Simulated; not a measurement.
# GaNH (doublet): trial inputs and their diagnosis

3 inputs are run for GaNH (doublet) as typed; the log has to tell whether the result can be used and what must change.

Method: the settings change from run to run; program: unnamed code, Gaussian basis.

24 further runs of the same task are left out: 6 for a known fault of the program, 6 that didn't finish, 12 set aside as unsound or not needed. Runs told in other sessions of the task aren't counted.

## 1. The geometry

The geometry is a PBE0/def2-TZVP stationary point (not a proven minimum) of the parent state, kept for this charge and spin. No spin-orbit coupling is included. The filled d shell of Ga may be among the frozen orbitals whatever the setting's name suggests.

3 atoms, charge 0, spin multiplicity 2.

Atoms are counted from 1 here; the program's logs count them from 0.

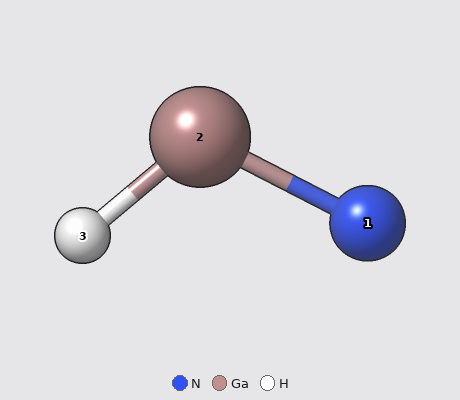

The structure; nitrogen blue, gallium pink, hydrogen white; atoms are numbered from 1 in the order of the file.

## 2. Try 1

in.yaml

```yaml
crystal:
  periodic: [false, false, false]
  atoms:
    - {symbol: N, position_ang: [0.000000, 0.093904, 1.661900]}
    - {symbol: Ga, position_ang: [0.000000, -0.039184, -0.318801]}
    - {symbol: H, position_ang: [0.000000, 1.405604, -1.041722]}
basis:
  gaussian: {orbitals: cc-pVDZ}
magnetization: {spin_polarized: false, initial_magnetization: 1}
correlation: {active_space: {ras: {orbitals: [4, 1, 26], electrons: 6, max_holes: 2, max_particles: 2}, fixed_orbitals: true}}
```

Started as:

```console
$ dft run in.yaml --threads 1 --pin off --events-out ev --progress --plain --max-ram 2393MiB
```

Standard output:

```text
Functional definition: HF
  name "HF"
  cite "Fock, Z. Phys. 61, 126 (1930) doi:10.1007/BF01340294"
  parent pbe
  exchange = exact_x
  correlation = 0
502 factors; integrals over basis functions are off by at most 8.7e-4 eV
mean field evaluation 1: about -53821.5146 eV, gradient 3.2e1 eV
mean field evaluation 2: about -53821.5194 eV, gradient 3.2e1 eV
mean field evaluation 4: about -53824.9458 eV, gradient 7.0e0 eV
mean field evaluation 8: about -53825.4913 eV, gradient 7.8e-1 eV
mean field evaluation 16: about -53825.7326 eV, gradient 1.3e-2 eV
mean field evaluation 32: about -53825.1713 eV, gradient 1.1e1 eV
mean field evaluation 64: about -53825.1033 eV, gradient 2.9e-2 eV
mean field evaluation 96: about -53825.1033 eV, gradient 3.2e-6 eV
mean field evaluation 128: about -53825.7900 eV, gradient 1.2e-6 eV
mean field evaluation 160: about -53825.7289 eV, gradient 4.6e-1 eV
mean field -53826.01843860 eV, -1978.0696930329 hartree, gradient 2.0e-6 eV, S^2 0.750000; 15 other end points of the search recorded, 0 dependent functions left out
reference -53826.01843860 eV, -1978.0696930329 hartree; 20, 19 occupied and 26, 27 virtual orbitals, 502 factors
Error: 6 electrons in 31 orbitals form no window around the highest filled level of the reference
```

Run time: 2.6 s. Hardware: 1 thread of Arm Neoverse V2, shared host.

**Diagnosis.** The run stopped with an error. The electron count of the restricted space is wrong. Fix: count the correlated electrons again.

## 3. Try 2

in.yaml

```yaml
crystal:
  periodic: [false, false, false]
  atoms:
    - {symbol: N, position_ang: [0.000000, 0.093904, 1.661900]}
    - {symbol: Ga, position_ang: [0.000000, -0.039184, -0.318801]}
    - {symbol: H, position_ang: [0.000000, 1.405604, -1.041722]}
basis:
  gaussian: {orbitals: 6-31G}
correlation: {method: sc_nevpt2, electrons: valence, active_space: {window: {electrons: 3, orbitals: 3}}}
magnetization: {spin_polarized: true, initial_magnetization: 1}
```

Same command.

Standard output:

```text
Error: invalid value for `correlation.active_space`: it starts from restricted Hartree–Fock orbitals; set hamiltonian.xc: hf without magnetization.spin_polarized
```

It took 0.03 s on 1 thread of Arm Neoverse V2, shared host.

**Diagnosis.** The run was refused. An active space is asked on unrestricted orbitals. To mend it, drop spin_polarized: true.

## 4. Try 3

in.yaml

```yaml
crystal:
  periodic: [false, false, false]
  atoms:
    - {symbol: N, position_ang: [0.000000, 0.093904, 1.661900]}
    - {symbol: Ga, position_ang: [0.000000, -0.039184, -0.318801]}
    - {symbol: H, position_ang: [0.000000, 1.405604, -1.041722]}
basis:
  gaussian: {orbitals: def2-SVP, point_charges: [{charge: -0.50, position_ang: [4.714, -0.931, -0.792]}]}
magnetization: {spin_polarized: false, initial_magnetization: 2}
correlation: {method: mp2, electrons: outside_noble_gas}
accuracy: high
```

The command is unchanged.

Standard output:

```text
Error: a molecule whose nuclei and cores have a total charge of 39 cannot have a net charge of 0 together with 2 unpaired electrons
```

Run time: 0.03 s. Hardware: 1 thread of Arm Neoverse V2, shared host.

**Diagnosis.** The run was refused. The number of unpaired electrons doesn't fit the electron count. Fix: make charge and initial_magnetization agree.

## 5. How the runs ended

```
try                 level                ended                                                            cause    time
  1          CISD/cc-pVDZ  stopped by an error              the electron count of the restricted space is wrong   2.6 s
  2     NEVPT2(3,3)/6-31G              refused                an active space is asked on unrestricted orbitals  0.03 s
  3  MP2 on ROHF/def2-SVP              refused  the number of unpaired electrons doesn't fit the electron count  0.03 s
```

1 stopped by an error, 2 refused.
